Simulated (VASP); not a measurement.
# GaN: band edges, masses and strain, part 3 of 7

Aim: the gap of GaN, the masses at its band edges and their response to strain. The start is a computed cell from the Materials Project.

VASP 6.6.1, plane waves and PAW; the level of theory is named at each step.

Still holding for the runs below: LASPH is switched on together with spin-orbit coupling, so the change from the scalar run holds both.

So far, least gap on mesh and path (eV): step 3 (bands on a dense mesh, PBEsol) 1.68; step 5 (bands with spin-orbit coupling, PBEsol, spin-orbit coupling) 1.68.

### 6. Effective masses with spin-orbit coupling

Level of this step: PBEsol, spin-orbit coupling; plane waves and PAW (Ga_d, N) (VASP).

The masses are taken again with the coupling, at the edges of the step before.

INCAR reads:

```
SYSTEM = GaN
PREC = Accurate
ENCUT = 520
EDIFF = 1E-08
NELM = 100
ISMEAR = 0
SIGMA = 0.02
LREAL = .FALSE.
ALGO = Normal
GGA = PS
LNONCOLLINEAR = .TRUE.
MAGMOM = 0 0 0 0 0 0
NBANDS = 30
GGA_COMPAT = .FALSE.
LASPH = .TRUE.
LSORBIT = .TRUE.
LORBIT = 11
LWAVE = .FALSE.
LCHARG = .FALSE.
KPAR = 4
```

POSCAR reads:

```
GaN
1.0
    0.0000000000      2.2535010000      2.2535010000
    2.2535010000      0.0000000000      2.2535010000
    2.2535010000      2.2535010000      0.0000000000
Ga N
1 1
Direct
    0.0000000000      0.0000000000      0.0000000000
    0.2500000000      0.2500000000      0.2500000000
```

KPOINTS reads:

```
Automatic mesh
0
Gamma
10 10 10
0 0 0
```

KPOINTS_OPT reads:

```
points round the band edges
26
Reciprocal
  0.0000000000   0.0000000000   0.0000000000 1
  0.0000000000   0.0000000000   0.0000000000 1
  0.0000000000  -0.0028692466  -0.0028692466 1
  0.0000000000   0.0028692466   0.0028692466 1
 -0.0028692466  -0.0000000000  -0.0028692466 1
  0.0028692466   0.0000000000   0.0028692466 1
 -0.0028692466  -0.0028692466  -0.0000000000 1
  0.0028692466   0.0028692466   0.0000000000 1
  0.0000000000  -0.0107596747  -0.0107596747 1
  0.0000000000   0.0107596747   0.0107596747 1
 -0.0107596747  -0.0000000000  -0.0107596747 1
  0.0107596747   0.0000000000   0.0107596747 1
 -0.0107596747  -0.0107596747  -0.0000000000 1
  0.0107596747   0.0107596747   0.0000000000 1
  0.0000000000  -0.0028692466  -0.0028692466 1
  0.0000000000   0.0028692466   0.0028692466 1
 -0.0028692466  -0.0000000000  -0.0028692466 1
  0.0028692466   0.0000000000   0.0028692466 1
 -0.0028692466  -0.0028692466  -0.0000000000 1
  0.0028692466   0.0028692466   0.0000000000 1
  0.0000000000  -0.0107596747  -0.0107596747 1
  0.0000000000   0.0107596747   0.0107596747 1
 -0.0107596747  -0.0000000000  -0.0107596747 1
  0.0107596747   0.0000000000   0.0107596747 1
 -0.0107596747  -0.0107596747  -0.0000000000 1
  0.0107596747   0.0107596747   0.0000000000 1
```

The projector-augmented-wave data sets are Ga_d and N (PBE family, release 64).

Run with:

```sh
$ mpirun -np 4 vasp_ncl
```

The program printed:

```text
[... set-up lines as in an earlier step ...]
 entering main loop
       N       E                     dE             d eps       ncg     rms          rms(c)
[... 12 cycles as in an earlier step ...]
DAV:  13    -0.131274162890E+02    0.57284E-06   -0.79317E-07  6100   0.888E-03    0.524E-02
DAV:  14    -0.131274118357E+02    0.44533E-05   -0.10035E-05  5574   0.301E-02    0.241E-02
DAV:  15    -0.131274121545E+02   -0.31886E-06   -0.77613E-07  5034   0.101E-02    0.385E-03
DAV:  16    -0.131274121990E+02   -0.44495E-07   -0.50882E-08  5932   0.229E-03    0.775E-04
DAV:  17    -0.131274121576E+02    0.41452E-07   -0.11492E-08  4426   0.208E-03    0.252E-04
DAV:  18    -0.131274121527E+02    0.48158E-08   -0.31124E-09  2664   0.519E-04
   1 F= -.13127412E+02 E0= -.13127412E+02  d E =-.266834E-19  mag=    -0.0000     0.0000     0.0000
 Start KPOINTS_OPT (optional k-point list driver)
k-point batch [1-26\26]
       N       E                     dE             ncg
DAV:   1     0.213681306991E+04    0.19704E+04     1884
DAV:   2    -0.128780962101E+04   -0.34246E+04     1670
DAV:   3    -0.174423128384E+04   -0.45642E+03     1812
DAV:   4    -0.176109644725E+04   -0.16865E+02     1888
DAV:   5    -0.176143863178E+04   -0.34218E+00     1932
DAV:   6    -0.176145045362E+04   -0.11822E-01     2238
DAV:   7    -0.176145069796E+04   -0.24434E-03     2012
DAV:   8    -0.176145070327E+04   -0.53098E-05     2238
DAV:   9    -0.176145070337E+04   -0.10040E-06     1460
DAV:  10    -0.176145070338E+04   -0.96634E-08     1246
```

Wall time 53 s (4 MPI ranks of AMD EPYC 7R43, shared host); peak memory 1 GiB.

From OUTCAR (step 6):

```text
   NELECT =      18.0000    total number of electrons

 E-fermi :   5.2696

 k-point     1 :       0.0000    0.0000    0.0000
  band No.  band energies     occupation
    ...
     14       5.1414      1.00000
     15       5.1523      1.00000
     16       5.1523      1.00000
     17       5.1523      1.00000
     18       5.1523      1.00000
     19       6.8320      0.00000
     20       6.8320      0.00000
     21      15.1286      0.00000
     22      15.1286      0.00000
     23      15.4611      0.00000
    ...

  Total       -0.1905084     -0.1905084     -0.1905084      0.0000000      0.0000000     -0.0000000
  in kB      -13.3358758    -13.3358758    -13.3358758      0.0000000      0.0000000     -0.0000000
  external PRESSURE =     -13.3358758 kB  Pullay stress =       0.0000000 kB

  FREE ENERGIE OF THE ION-ELECTRON SYSTEM (eV)
  ---------------------------------------------------
  free  energy   TOTEN  =       -13.1274121527 eV

  energy  without entropy=      -13.1274121527  energy(sigma->0) =      -13.12741215

 Spin-Orbit-Coupling matrix elements
 Ion:    1  E_soc:     -0.0108761
 Ion:    2  E_soc:     -0.0000956

 magnetization (x)
# of ion       s       p       d       tot
------------------------------------------
    1       -0.000  -0.000  -0.000  -0.000
    2       -0.000  -0.000   0.000  -0.000
--------------------------------------------------
tot         -0.000  -0.000  -0.000  -0.000

 magnetization (y)
# of ion       s       p       d       tot
------------------------------------------
    1        0.000   0.000  -0.000  -0.000
    2       -0.000   0.000   0.000   0.000
--------------------------------------------------
tot         -0.000   0.000  -0.000   0.000

 magnetization (z)
# of ion       s       p       d       tot
------------------------------------------
    1       -0.000  -0.000   0.000  -0.000
    2       -0.000  -0.000   0.000  -0.000
--------------------------------------------------
tot         -0.000  -0.000   0.000  -0.000

[... 9 parts as in an earlier step ...]

[... 9 further parts left out ...]
```

Numbers from this step:

| Quantity | Value |
| --- | --- |
| SCF cycles | 18 |
| Fermi energy | 5.270 eV |
| pressure | -1.334 GPa |

The spin moment in the PAW sphere vanishes on all atoms.

On-site spin-orbit energy by atom:

```
atom  on-site spin-orbit energy (eV)
 Ga1                         -0.0109
  N2                         -0.0001
```

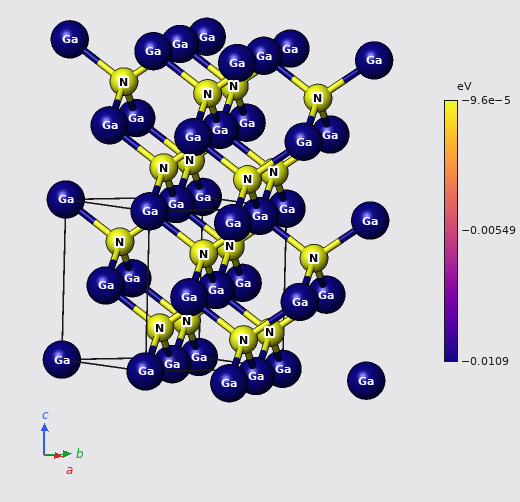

Atoms coloured by on-site spin-orbit energy. Bonds to atoms that aren't drawn are left out. 2×1×2 conventional cells are drawn. Some periodic images of atoms are drawn too.

Central differences; holes have negative curvature. Effective masses along the Cartesian axes, the first 40 of 48 rows:

```
edge  band from the gap  direction  step (Å⁻¹)  mass (electron masses)
 VBM                 -1          x       0.008                 -0.9078
 VBM                 -2          x       0.008                 -0.9076
 VBM                 -3          x       0.008                 -0.2202
 VBM                 -4          x       0.008                 -0.2202
 VBM                 -5          x       0.008                 -0.3281
 VBM                 -6          x       0.008                  -0.328
 VBM                 -1          y       0.008                 -0.9078
 VBM                 -2          y       0.008                 -0.9076
 VBM                 -3          y       0.008                 -0.2202
 VBM                 -4          y       0.008                 -0.2202
 VBM                 -5          y       0.008                 -0.3281
 VBM                 -6          y       0.008                  -0.328
 VBM                 -1          z       0.008                 -0.9087
 VBM                 -2          z       0.008                 -0.9085
 VBM                 -3          z       0.008                 -0.2202
 VBM                 -4          z       0.008                 -0.2202
 VBM                 -5          z       0.008                  -0.328
 VBM                 -6          z       0.008                  -0.328
 VBM                 -1          x        0.03                 -0.8822
 VBM                 -2          x        0.03                 -0.8822
 VBM                 -3          x        0.03                 -0.3566
 VBM                 -4          x        0.03                 -0.3566
 VBM                 -5          x        0.03                  -0.214
 VBM                 -6          x        0.03                  -0.214
 VBM                 -1          y        0.03                 -0.8822
 VBM                 -2          y        0.03                 -0.8822
 VBM                 -3          y        0.03                 -0.3566
 VBM                 -4          y        0.03                 -0.3566
 VBM                 -5          y        0.03                  -0.214
 VBM                 -6          y        0.03                  -0.214
 VBM                 -1          z        0.03                 -0.8823
 VBM                 -2          z        0.03                 -0.8823
 VBM                 -3          z        0.03                 -0.3566
 VBM                 -4          z        0.03                 -0.3566
 VBM                 -5          z        0.03                  -0.214
 VBM                 -6          z        0.03                  -0.214
 CBM                  1          x       0.008                  0.1527
 CBM                  2          x       0.008                  0.1527
 CBM                  1          y       0.008                  0.1527
 CBM                  2          y       0.008                  0.1527
```

[end of part 3 of 7]

[Lines on the potential files, build, host, timing and source positions are cut from VASP's logs without a mark.]

[Logs are printed without paths, hosts, clocks, repeated set-up lines and the standing remarks that a program may print on its own settings, such as how far it seeks lower states.]

[Hosts, paths, dates, database ids (printed as entryN), source tags and the programs' standing remarks are cut or masked in the printed files.]

[In band tables of VASP the shares of atoms and orbitals are scaled to a sum of 1 inside the atoms' spheres.]
